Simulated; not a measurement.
# Phonon dispersion of Be₂C

Be₂C, cubic, space group Fm3̄m (No. 225); a = 4.328 Å. The phonons were computed with PBE by linear response on a 4 × 4 × 4 mesh of wavevectors, at the computed lattice constants. The density of states beside it is slightly smoothed.

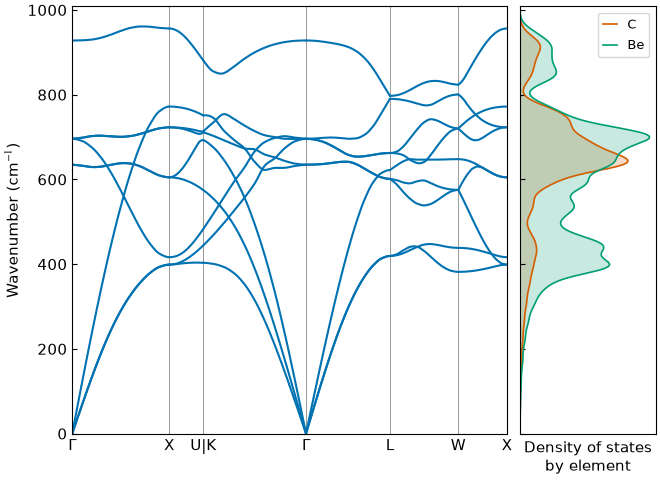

The primitive cell holds three atoms, which makes nine branches: three acoustic ones and six optical ones. Half of the modes lie below 639 cm⁻¹. The slopes of the acoustic branches next to Γ give speeds of sound towards X of 8.7 km/s for the two transverse waves and 15.4 km/s for the longitudinal one. Along Γ–X, for example, the two lowest branches coincide: they are the transverse acoustic pair, which reaches 399 cm⁻¹ at X. With these modes the heat capacity at 300 K is 52 % of the Dulong–Petit value. Close to Γ the long-range electric field of the longitudinal optical vibrations matters: towards X the highest mode starts at 928 cm⁻¹, while without that field no zone-centre mode would lie above 696 cm⁻¹.

The run (DFPT phonons, PBE, Be2C, 3 atoms, k-mesh 12×12×12, cutoff 420 eV, q-mesh 4×4×4) took 47 s on 4 threads of Arm Neoverse V2, shared host.
